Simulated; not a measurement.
## How KClO2 absorbs and reflects light

Aim: the dielectric function of KClO2, and the optical constants that follow from it.

Main program and level: unnamed code; DFT, PBE, plane-wave PAW, default files, scalar-relativistic, independent-particle optical response without local fields.

## Step 1: The structure

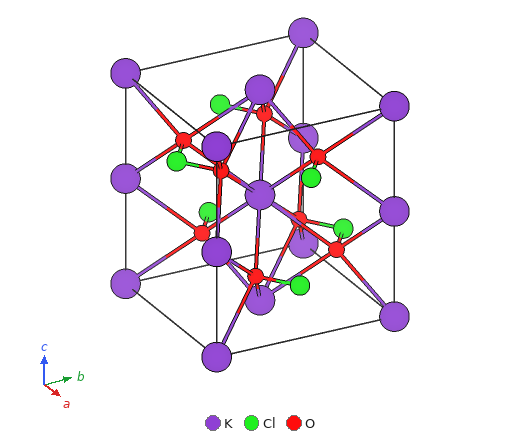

Start, viewed from a free direction; potassium purple, chlorine green, oxygen red. This picture shows the conventional cell, with its axes. Some periodic images of atoms are drawn too.

## Step 2: Ground state and bands

The self-consistent density comes first; it also tells whether there is a gap, which decides the occupations and the need for a Drude term.

This step: DFT, PBE, plane-wave PAW, default files, scalar-relativistic, ground state.

File input.yaml:

```yaml
crystal:
  lattice:
    - [3.0723, -3.1899, 0.0]
    - [3.0723, 3.1899, 0.0]
    - [0.0, 0.0, 7.3755]
  atoms:
    - { symbol: K, position: [0.0, 0.0, 0.5] }
    - { symbol: K, position: [0.0, 0.0, 0.0] }
    - { symbol: Cl, position: [0.46861, 0.53139, 0.75] }
    - { symbol: Cl, position: [0.53139, 0.46861, 0.25] }
    - { symbol: O, position: [0.8816, 0.531, 0.25] }
    - { symbol: O, position: [0.1184, 0.469, 0.75] }
    - { symbol: O, position: [0.531, 0.8816, 0.75] }
    - { symbol: O, position: [0.469, 0.1184, 0.25] }
kpoints:
  mp_grid: { grid: [5, 5, 3] }
  band_path:
    path:
      - [[0.0, 0.0, 0.0], [0.4819066, 0.4819066, 0.0], [0.0, 0.5, 0.0], [0.0, 0.5, 0.5], [0.4819066, 0.4819066, 0.5], [0.0, 0.0, 0.5], [0.0, 0.0, 0.0], [-0.5, 0.5, 0.0], [-0.4819066, 0.5180934, 0.0], [-0.4819066, 0.5180934, 0.5], [-0.5, 0.5, 0.5], [-0.5, 0.5, 0.0]]
      - [[0.0, 0.0, 0.5], [-0.5, 0.5, 0.5]]
    npoints: 5
scf:
  occupations: { method: fermi_dirac, width: 0.05 }
  n_extra_bands: 12
hamiltonian:
  xc: pbe
  pseudopotentials: { kind: paw }
output:
  forces: true
  stress: true
  populations: true
  write_bands: true
  write_density: true
  write_potential: true
  elf: true
  volumetric_format: npy
```

On the command line:

```bash
$ dft run input.yaml --threads 4 --pin off --max-ram 8192MiB --backend cpu --events-out ev --progress --plain --runs-dir out
```

Numbers of over 12 decimals in the logs are rounded to 6 here.

What it wrote:

```text
scf.n_extra_bands = 12 over 28 filled bands (N_el = 56.0): the run solves 40 bands
Engine: dft, aarch64-unknown-linux-gnu
Pseudopotentials: kind: paw
Pseudopotential: K, paw, valence charge 9, recommended cutoff 420 eV (normal), K.paw
Pseudopotential: Cl, paw, valence charge 7, recommended cutoff 420 eV (normal), Cl.paw
Pseudopotential: O, paw, valence charge 6, recommended cutoff 420 eV (normal), O.paw
Functional definition: PBE
  parameter kappa = 0.804
  parameter beta = 0.066725
  exchange = pbe_x(kappa = kappa, mu = beta*pi^2/3)
  correlation = pbe_c(beta = beta)
Crystal: 8 atoms, lattice volume = 144.565 Å³
Basis set: ecut = 420 eV, 2837 PW (Γ), exchange–correlation on 60×60×100 points (8 copies of the dense FFT grid, shifted against one another)
Bands: 40, of which v1, the nominal top of the filled ones, is band 28 counted from 1 (27 counted from 0)
Symmetry: 8 space group operations
Space group: Cmcm (ITA 63), of the structure as read, at distance tolerance 5.2e-5 Å
k-points: 18 of 75
Non-local potential: K, projectors of the file, l = 0: 3, l = 1: 2, l = 2: 2
Non-local potential: Cl, projectors of the file, l = 0: 2, l = 1: 2, l = 2: 2
Non-local potential: O, projectors of the file, l = 0: 2, l = 1: 2, l = 2: 1
PAW form: soft (Blöchl's): semilocal exchange-correlation on the pseudo side does not see the compensation charge
PAW one-centre angular grid: K, 110 points (default); XC on 64 Gauss nodes
PAW one-centre angular grid: Cl, 110 points (default); XC on 64 Gauss nodes
PAW one-centre angular grid: O, 110 points (default); XC on 64 Gauss nodes
Initial density: superposition of atomic densities (neutral atoms: chi_scale 0, normalization atom), corrected by the library's trained network
Initial wavefunctions: pseudopotential atomic-orbital guess
Functional: x = pbe(κ = 0.804, μ = 0.219515), c = pbe(β = 0.066725)
SCF iter   1: F=—  HF=-7499.758422 eV  |F-HF|=—  |Δ(HF+E_count)|=         —  Δρ=1.83e-3  dr2=1.44e-3  ethr=1.77e-3  ⟨swp⟩=6.9  Hψ=3565  notcnv=0  defer=19
preconditioner: auto → Resta (q_TF=auto, 2.329 Å⁻¹)  ε∞=3.2  [insulator: Δε(μ)=2.479 eV  Ē_g=14.571 eV  σ=0.050 eV  W_gap=1.00  n_scr=36 (ndim 8)  ℏωp=21.4 eV  f_vac=0.079  D(μ)=0.00/eV (n_scr^D=0)  ε∞_Penn≈3.2]
SCF iter   2: F=—  HF=-7499.760785 eV  |F-HF|=—  |Δ(HF+E_count)|=   2.36e-3  Δρ=1.03e-3  dr2=5.20e-4  ethr=2.57e-6  ⟨swp⟩=2.0  Hψ=1368  notcnv=0  defer=36
SCF iter   3: F=—  HF=-7499.762021 eV  |F-HF|=—  |Δ(HF+E_count)|=   1.24e-3  Δρ=2.90e-4  dr2=5.57e-5  ethr=9.28e-7  ⟨swp⟩=2.0  Hψ=880  notcnv=0  defer=36
SCF iter   4: F=—  HF=-7499.762143 eV  |F-HF|=—  |Δ(HF+E_count)|=   1.22e-4  Δρ=1.08e-4  dr2=9.05e-6  ethr=9.95e-8  ⟨swp⟩=2.0  Hψ=984  notcnv=0  defer=36
SCF iter   5: F=—  HF=-7499.762145 eV  |F-HF|=—  |Δ(HF+E_count)|=   2.13e-6  Δρ=4.61e-5  dr2=2.67e-6  ethr=1.62e-8  ⟨swp⟩=2.0  Hψ=1029  notcnv=0  defer=36
SCF iter   6: F=—  HF=-7499.762146 eV  |F-HF|=—  |Δ(HF+E_count)|=   7.87e-7  Δρ=1.49e-5  dr2=2.53e-7  ethr=4.76e-9  ⟨swp⟩=2.0  Hψ=846  notcnv=0  defer=36
SCF iter   7: F=-7499.762146 eV  HF=-7499.762146 eV  |F-HF|=1.75e-8  |Δ(HF+E_count)|=   2.90e-7  Δρ=3.15e-6  dr2=1.52e-8  ethr=1.79e-10  ⟨swp⟩=13.9  Hψ=5173  notcnv=0
SCF 1 converged in 7 iterations: F = -7499.762146 eV  dr2 = 1.52e-8
  greatest PAW one-centre occupation: 0.987 electrons in one spin orbital (limit 2), on the K atom at site 0 (counted from 0), in its partial waves of l = 0
NSCF: frozen V_eff on 62 k-points
SCF converged after 7 iterations
Free energy (F): -7499.762146 eV
Harris-Foulkes:  -7499.762146 eV  (|F-HF|=1.75e-8)
Internal energy: -7499.762146 eV  (E = F + TS)
E sigma→0 (E₀):  -7499.762146 eV
Fermi energy:    5.944923 eV
--- Per-component energies (eV) ---
  E_band       = -359.596756
  E_kinetic    = 1536.771986
  E_local      = -3334.770044  (includes V_loc(G=0)·N_el)
  E_nonlocal   = 275.838545
  E_hartree    = 1153.288110
  E_xc         = -779.932199
  E_vxc        = -950.674558  (∫ρ·V_xc dr)
  E_paw        = -3513.212904  (= ΣΔE_a)
  E_vpaw       = -193.349231  (= ΣTr[D̂ρ^β])
  E_aug_tail   = 0.009705  (compensation charges beyond the density's cutoff)
  E_ewald      = -2837.755345
  E_smearing   = -0.000000  (= −TS)
  E_closure    = 0.000000  (closes the sum)
  Σ components = -7499.762146   (vs F -7499.762146, Δ=0.00e0)
--- Forces (eV/Å), atoms counted from 1 ---
  atom   1  K     -0.00000000    -0.00000000     0.00000000
  atom   2  K     -0.00000000     0.00000000    -0.00000000
  atom   3  Cl     0.00000000    -0.72909503     0.00000000
  atom   4  Cl     0.00000000     0.72909503     0.00000000
  atom   5  O      0.59260875    -0.35471548     0.00000000
  atom   6  O     -0.59260875     0.35471548     0.00000000
  atom   7  O      0.59260875     0.35471548     0.00000000
  atom   8  O     -0.59260875    -0.35471548     0.00000000
  max |Σ_I F_I| component: 1.11e-16 eV/Å
--- Stress (GPa, compression-positive) ---
        4.684928       0.000000       0.000000
        0.000000       3.023985       0.000000
        0.000000       0.000000       1.320841
  P = ⅓ Tr σ = 3.0099 GPa (30.099 kbar)
--- Band table (eV; the first three rows and the last of 18) ---
  k-point 0: bands = [... 24 lower, 1.8765, 1.8922, 4.2656, 4.7469, 8.0160, 9.2788, 9.5510, 9.6947, ... 8 higher]
  k-point 1: bands = [... 24 lower, 1.8211, 1.8262, 4.3776, 4.6168, 8.3604, 9.0046, 9.5809, 9.6531, ... 8 higher]
  k-point 2: bands = [... 24 lower, 1.8673, 1.9161, 4.2182, 4.5933, 8.0815, 8.7408, 9.1652, 9.3052, ... 8 higher]
  k-point 17: bands = [... 24 lower, 2.1302, 2.1782, 3.8970, 3.9783, 7.2933, 7.3408, 7.4062, 7.4434, ... 8 higher]
--- Löwdin populations: 8 sites ---
  site symbol       q [e]
     0      K      8.2193
     1      K      8.2193
     2     Cl      5.9341
     3     Cl      5.9341
     4      O      6.7495
     5      O      6.7495
     6      O      6.7495
     7      O      6.7495
  spilling = 0.012417 (of n_electrons = 56.000000)
```

Elapsed: 4.6 s, on 4 threads of Arm Neoverse V1, shared host; peak memory 0.51 GiB.

Numbers from this step:

```
free energy                  : -7499.7621 eV
Fermi energy                 : 5.945 eV
gap by band count            : 2.482 eV
electrons                    : 56
symmetry operations          : 8
pressure                     : 3.010 GPa
gap on the k-mesh            : 2.482 eV
volume                       : 144.6 Å³
gap on the path              : 2.288 eV
least direct gap on the path : 3.005 eV
```

There is a gap, 2.29 eV on the path, so no carriers' term is needed. The cell is left with a pressure of 3.0 GPa and forces up to 0.73 eV/Å, as it stands unrelaxed at this level.

Electronic bands along the path, in eV, zero at the Fermi level; v1 is the highest filled band, c1 the lowest empty one:

```csv
point,v4,v3,v2,v1,c1,c2,c3,c4
Γ,-4.07,-4.05,-1.68,-1.20,2.07,3.33,3.61,3.75
X,-3.79,-3.70,-2.08,-1.96,1.10,1.24,1.29,1.30
S,-4.16,-3.97,-1.76,-1.66,1.34,1.79,3.03,3.21
R,-4.07,-4.07,-1.76,-1.76,1.60,1.60,3.17,3.17
A,-3.74,-3.74,-2.07,-2.07,1.20,1.20,1.29,1.29
Z,-4.16,-4.16,-1.45,-1.45,2.75,2.75,3.67,3.67
Γ,-4.07,-4.05,-1.68,-1.20,2.07,3.33,3.61,3.75
Y,-3.79,-3.70,-2.08,-1.96,1.09,1.23,1.28,1.29
X1,-3.79,-3.70,-2.08,-1.96,1.10,1.24,1.29,1.30
A1,-3.74,-3.74,-2.07,-2.07,1.20,1.20,1.29,1.29
T,-3.74,-3.74,-2.07,-2.07,1.20,1.20,1.28,1.28
Y,-3.79,-3.70,-2.08,-1.96,1.09,1.23,1.28,1.29
jump to Z,-4.16,-4.16,-1.45,-1.45,2.75,2.75,3.67,3.67
T,-3.74,-3.74,-2.07,-2.07,1.20,1.20,1.28,1.28
```

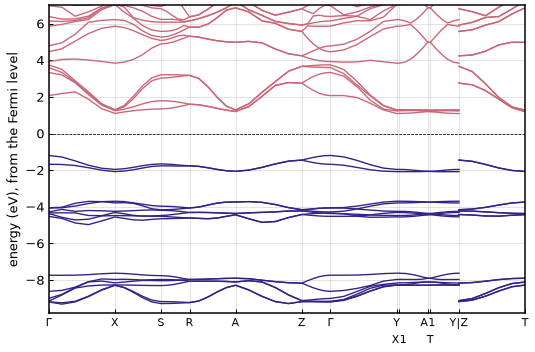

Electronic bands along the path; lines of filled and empty bands in two colours.

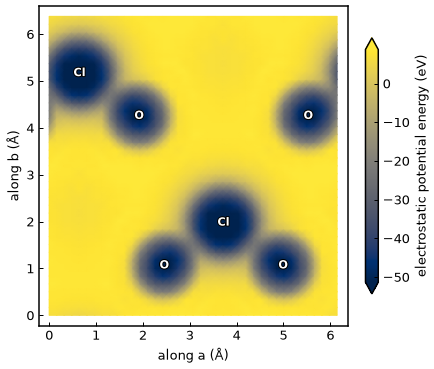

Electrostatic potential energy in the ab plane of the conventional cell at fractional z = 0.250, with atoms of Cl and O within 0.2 Å of it. With pseudopotentials it is smooth inside the atoms' cores, unlike the true potential. The map starts off the cell's origin, so that atoms lie inside it.

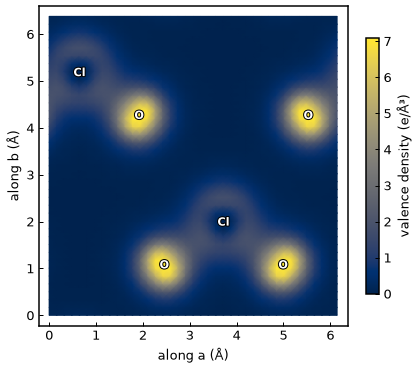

Valence density in the ab plane of the conventional cell at fractional z = 0.250, with atoms of Cl and O within 0.2 Å of it. It is the smooth field of the valence electrons, not physical close to the nuclei. The map starts off the cell's origin, so that atoms lie inside it.

## Step 3: Spectrum

The spectrum is a sum over vertical transitions between filled and empty bands at the fixed density, so many empty bands are needed.

This step: DFT, PBE, plane-wave PAW, default files, scalar-relativistic, independent-particle optical response without local fields.

input.yaml, the sections that differ from step 2:

```yaml
kpoints:
  mp_grid: { grid: [5, 5, 3] }
scf:
  occupations: { method: fixed }
output:
  optics:
    e_range: [0, 14]
    de: 0.05
    sigma: 0.1
    nscf_kmesh: { grid: [6, 6, 4] }
    bands: { spectra_wanted_up_to: 14 }
# crystal, hamiltonian: as in step 2
```

What it wrote:

```text
[...]
Crystal: 8 atoms, lattice volume = 144.565 Å³
Basis set: ecut = 420 eV, 2837 PW (Γ)
Bands: 36, of which v1, the nominal top of the filled ones, is band 28 counted from 1 (27 counted from 0)
Symmetry: 8 space group operations
[...]
k-points: 18 of 75
[...]
SCF iter   1: F=—  HF=-7499.758763 eV  |F-HF|=—  |Δ(HF+E_count)|=         —  Δρ=1.83e-3  dr2=1.54e-3  ethr=1.77e-3  ⟨swp⟩=4.9  Hψ=2542  notcnv=0  defer=85
[...]
SCF iter  10: F=-7499.762214 eV  HF=-7499.762214 eV  |F-HF|=1.82e-12  |Δ(HF+E_count)|=  2.73e-12  Δρ=1.62e-8  dr2=2.78e-13  ethr=1.00e-12  ⟨swp⟩=11.3  Hψ=2726  notcnv=0
SCF 1 converged in 10 iterations: F = -7499.762214 eV  dr2 = 2.78e-13
[...]
NSCF: frozen V_eff on 39 k-points
[...]
output.optics: what the bands over the 71 summed would add to eps1, eps2 and the energy-loss function is held between a lower and an upper bound (9 Lanczos steps). eps1, eps2 and their loss function (loss_summed_bands) are given on every row as the summed bands alone make them. Along an axis, on a row where the two bounds hold the loss function to about 1 % of the greater of itself and 0.5 % of |1/eps|, its cell (loss_completed) is given, with the completed eps1 and eps2 that it is formed of (a cell that is left empty reads nan in the table and null in the record). The two bounds hold it so along every axis on all 281 rows up to 14.000 eV. [rest of the remark cut]
SCF converged after 10 iterations
Free energy (F): -7499.762214 eV
[...]
Internal energy: -7499.762214 eV  (E = F + TS)
E sigma→0 (E₀):  -7499.762214 eV
Fermi energy:    4.746939 eV
[...]
--- Band table (eV; the first three rows and the last of 18) ---
  k-point 0: bands = [... 24 lower, 1.8765, 1.8922, 4.2657, 4.7469, 8.0162, 9.2788, 9.5512, 9.6949, ... 4 higher]
  k-point 1: bands = [... 24 lower, 1.8211, 1.8263, 4.3777, 4.6168, 8.3606, 9.0047, 9.5810, 9.6533, ... 4 higher]
  k-point 2: bands = [... 24 lower, 1.8673, 1.9161, 4.2183, 4.5933, 8.0817, 8.7409, 9.1654, 9.3053, ... 4 higher]
  k-point 17: bands = [... 24 lower, 2.1302, 2.1782, 3.8971, 3.9783, 7.2933, 7.3409, 7.4062, 7.4435, ... 4 higher]
```

The job ended after 74 s (4 threads; peak memory 1.7 GiB).

Numbers from this step:

```
electronic dielectric constant ε∞, mean over x, y and z (by symmetry where fewer were run)                                                          : 2.990
absorption onset, first axis (α over 10⁴ cm⁻¹, or the direct gap if that lies higher)                                                               : 4.628 eV
main peak of Im epsilon, first axis                                                                                                                 : 6.094 eV
photocurrent from vertical transitions in a film 500 nm thick on a perfect mirror (two passes), AM1.5G, no front reflection, all carriers collected : 0.2968 mA/cm²
least direct gap on the mesh                                                                                                                        : 3.005 eV
bands summed                                                                                                                                        : 71
spectra valid up to                                                                                                                                 : 19.73 eV
program's estimate of the k-sum error in Im epsilon                                                                                                 : 0.05 %
electrons in the f-sum                                                                                                                              : 35.04
```

The Im ε has structure finer than the step of the table below, so its rows give means over 1 eV, whole bins alone (the curve runs from 0 to 14 eV). Peaks (eV: height): E ∥ x 6.1: 8.39, 9.7: 5.36; E ∥ y 6.0: 2.31, 9.6: 6.01, 12.3: 2.70; E ∥ z 3.5: 0.492, 5.9: 0.943, 7.8: 0.953, 10.2: 2.91, 12.0: 3.44.

Table of Im ε by photon energy; means over each step:

```csv
photon energy (eV),E ∥ x,E ∥ y,E ∥ z
2,0,0,0
3,0.0126,0.00663,0.147
4,0.0394,0.126,0.331
5,1.20,0.822,0.143
6,6.56,1.69,0.641
7,3.70,0.696,0.368
8,1.78,0.741,0.708
9,1.65,1.71,0.767
10,4.34,4.56,2.16
11,2.90,2.59,1.76
12,2.62,2.18,2.68
13,1.77,1.58,1.24
```

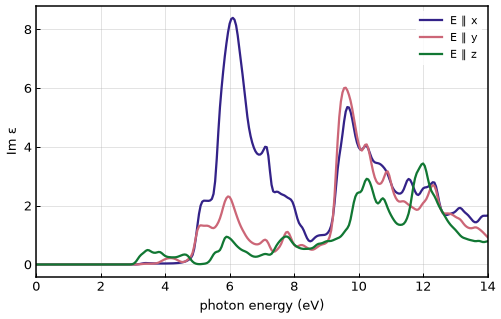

Im ε against photon energy.

Table of Re ε by photon energy:

```csv
photon energy (eV),E ∥ x,E ∥ y,E ∥ z
0,3.70,2.84,2.42
1,3.75,2.86,2.44
2,3.89,2.94,2.50
3,4.21,3.10,2.78
4,4.85,3.44,2.41
5,7.47,4.32,2.55
6,5.54,2.82,2.57
7,1.24,2.83,2.76
8,0.882,3.04,2.55
9,3.49,5.11,3.12
10,1.35,1.44,3.37
11,0.307,0.559,1.72
12,0.704,1.43,1.53
13,0.529,0.685,0.673
14,0.647,1.06,1.49
```

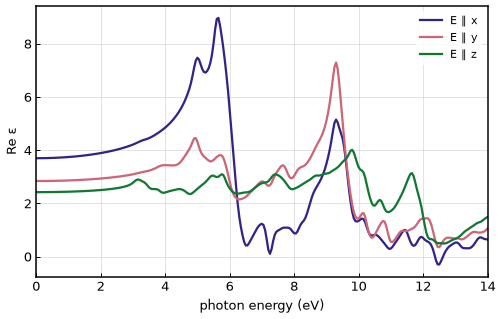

Re ε, plotted against photon energy.

Values under 1 per cm are given as 1. The absorption coefficient by photon energy:

```csv
photon energy (eV),E ∥ x (1/cm),E ∥ y (1/cm),E ∥ z (1/cm)
0,1,1,1
1,1,1,1
2,1,1,1
3,40.4,17.9,1633
4,3144,19756,37968
5,1.2e5,1.4e5,2686
6,9.0e5,3.9e5,1.7e5
7,8.3e5,1.6e5,69273
8,6.5e5,1.6e5,1.7e5
9,2.5e5,1.5e5,2.0e5
10,1.2e6,1.2e6,6.4e5
11,1.2e6,1.2e6,6.5e5
12,1.2e6,9.0e5,1.3e6
13,1.1e6,9.7e5,7.7e5
14,1.1e6,5.9e5,4.4e5
```

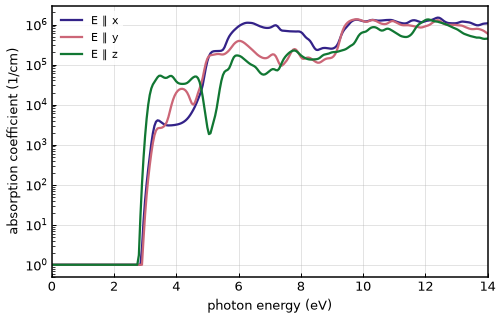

Absorption coefficient against photon energy.

The reflectivity at normal incidence has structure finer than the step of the table below, so its rows give means over 0.5 eV, whole bins alone (the curve runs from 0 to 14 eV). Peaks (eV: height): E ∥ x 6.20: 33.8, 7.20: 25.1, 9.75: 25.5, 12.45: 24.7; E ∥ y 5.85: 13.5, 9.60: 26.9, 10.95: 19.7, 12.40: 18.0; E ∥ z 3.20: 6.83, 5.80: 8.23, 7.50: 8.12, 10.25: 15.3, 12.10: 19.4.

Table of reflectivity at normal incidence by photon energy; means over each step:

```csv
photon energy (eV),E ∥ x (%),E ∥ y (%),E ∥ z (%)
0.5,10.0,6.55,4.77
1.0,10.2,6.62,4.82
1.5,10.4,6.74,4.92
2.0,10.7,6.92,5.09
2.5,11.2,7.19,5.40
3.0,11.9,7.59,6.28
3.5,12.8,8.18,6.03
4.0,14.1,8.93,5.07
4.5,16.6,9.78,5.17
5.0,21.1,12.4,5.31
5.5,24.9,11.6,7.30
6.0,32.2,11.9,6.77
6.5,29.8,6.38,5.13
7.0,22.7,6.88,6.24
7.5,16.0,8.39,7.83
8.0,10.9,8.61,6.44
8.5,5.40,10.5,7.26
9.0,10.9,16.0,8.48
9.5,22.1,25.9,10.6
10.0,22.9,23.1,14.3
10.5,21.9,19.1,12.6
11.0,19.9,17.3,8.93
11.5,17.5,12.4,10.4
12.0,17.5,11.7,17.9
12.5,20.9,15.2,14.6
13.0,14.3,11.0,7.76
13.5,13.0,7.38,3.38
```

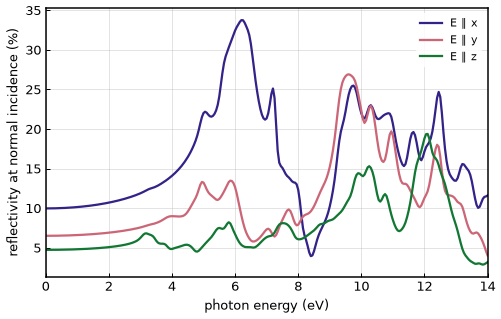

Reflectivity at normal incidence against photon energy.

The loss function −Im 1/ε at q → 0 has structure finer than the step of the table below, so its rows give means over 1 eV, whole bins alone (the curve runs from 0 to 14 eV). Peaks (eV: height): E ∥ x 8.1: 0.469, 12.7: 0.584, 13.6: 0.628; E ∥ y 6.2: 0.220, 11.2: 0.406, 13.3: 0.588; E ∥ z 6.0: 0.122, 10.9: 0.296, 13.1: 0.644.

Loss function −Im 1/ε at q → 0 against energy loss; means over each step:

```csv
energy loss (eV),E ∥ x,E ∥ y,E ∥ z
2,0,0,0
3,6.5e-4,6.5e-4,0.0187
4,0.00163,0.0106,0.0521
5,0.0218,0.0502,0.0217
6,0.0905,0.155,0.0861
7,0.268,0.0921,0.0476
8,0.362,0.0658,0.0880
9,0.0983,0.0407,0.0716
10,0.204,0.200,0.144
11,0.331,0.346,0.240
12,0.368,0.360,0.272
13,0.543,0.530,0.564
```

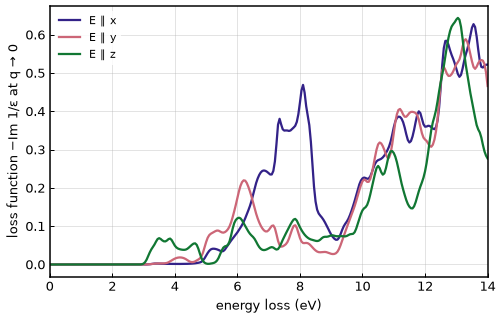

Loss function −Im 1/ε at q → 0 against energy loss.

Optical constants at common wavelengths, from n + ik = √ε:

```csv
wavelength (nm),n x,k x,R (%) x,1/α x,n y,k y,R (%) y,1/α y
1064,1.94,0.000,10.2,over 1 mm,1.69,0.000,6.6,over 1 mm
800,1.95,0.000,10.4,over 1 mm,1.70,0.000,6.8,over 1 mm
633,1.97,0.000,10.7,over 1 mm,1.71,0.000,6.9,over 1 mm
532,1.99,0.000,11.0,over 1 mm,1.73,0.000,7.1,over 1 mm
405,2.06,0.000,12.0,73 µm,1.76,0.000,7.6,134 µm
365,2.10,0.012,12.6,2.5 µm,1.79,0.007,8.0,4.0 µm
248,2.74,0.239,22.0,82 nm,2.10,0.277,13.2,71 nm
```

Rows near the edge hang on the gap, which this functional as a rule makes too small, and phonon-assisted absorption is left out.

Through 1 µm of it, D65 light comes out colourless (x = 0.314, y = 0.331; 86 % transmitted).

The f-sum over the summed bands holds 35.0 of the cell's 56 electrons outside the frozen cores, 28 of which lie in bands more than 12 eV below the Fermi level, whose transitions come at higher energies. Up to 14 eV the strength has a mean oscillator energy of 8.4 eV, and these transitions give 80 % of ε∞ − 1 along x; the rest comes from higher ones.

[end of part 1 of 2]

[Logs are printed without paths, hosts, clocks, repeated set-up lines and the standing remarks that a program may print on its own settings, such as how far it seeks lower states.]

[Hosts, paths, dates, database ids (printed as entryN), source tags and the programs' standing remarks are cut or masked in the printed files.]
